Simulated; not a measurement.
# GaAs (F-43m): energy less the reference against strain, fitted and tested on a withheld row

System: GaAs (F-43m), 1 Ga and 1 As in the cell. From the study “GaAs (F-43m) under biaxial strain in the (001) plane”.

Method: DFT PBE, scalar-relativistic, plane waves, PAW; PAW set soft_1. Settings shared by all rows: cutoff 420 eV, 12×12×12 k-mesh. At strain (%) 1 the gap on the mesh is under 0.05 eV, where mesh and smearing no longer suit, so this member is left out. Only the zone centre was solved, so an instability at another wavevector cannot show here.

Stress is positive in compression; energies are extrapolated to zero smearing, and E0 is that at rest; members with a gap under 0.05 eV are left out; the edges not held and the atoms are relaxed in each cell.

Computed values, one withheld:

| strain (%) | energy less the reference (meV/atom) |
| --- | --- |
| -4 | ? |
| -3 | 15.19 |
| -2 | 6.60 |
| -1 | 1.61 |
| 0 | 0.00 |
| 2 | 5.92 |
| 3 | 13.00 |
| 4 | 22.60 |

Q: What energy less the reference should the row at strain = -4 % hold? Fit a suitable law to the other rows.

**Law.** Counted from rest, the energy starts with the square of the strain, and a cubic term holds the first anharmonic part. In symbols, E = c2 x² + c3 x³, x in %, with energy less the reference in meV/atom.

**Fit.** Least squares on 6 rows gives c2 = 1.5685 and c3 = -0.039474.

| strain (%) | computed | fit | computed − fit |
| --- | --- | --- | --- |
| -3 | 15.19 | 15.182 | 0.008 |
| -2 | 6.60 | 6.590 | 0.010 |
| -1 | 1.61 | 1.608 | 0.002 |
| 2 | 5.92 | 5.958 | -0.038 |
| 3 | 13.00 | 13.051 | -0.051 |
| 4 | 22.60 | 22.570 | 0.030 |

The cubic term is negative, so stretching costs less than compression of the same size.

**Prediction.** At strain = -4 % the law predicts 27.622 meV/atom. The computed value is 27.64 meV/atom, 0.018 above the prediction. The row lies beyond the fitted rows, so this is an extrapolation. The miss is smaller than the rms residual of the fit, 0.029.

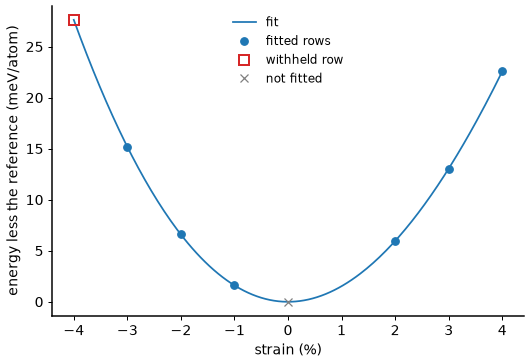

The rows, the fitted law and the withheld row.

Measured cost of this study's runs, whether or not they are used above (PBE, GaAs, 2 atoms, k-mesh 12×12×12, cutoff 420 eV), all on 4 threads of Arm Neoverse V1, shared host:

| run | runs | wall time |
| --- | --- | --- |
| cell relaxation | 9 | 4.5 to 16 s each |
| DFPT phonons | 8 | 14 to 35 s each |

[Hosts, paths, dates, database ids (printed as entryN), source tags and the programs' standing remarks are cut or masked in the printed files.]
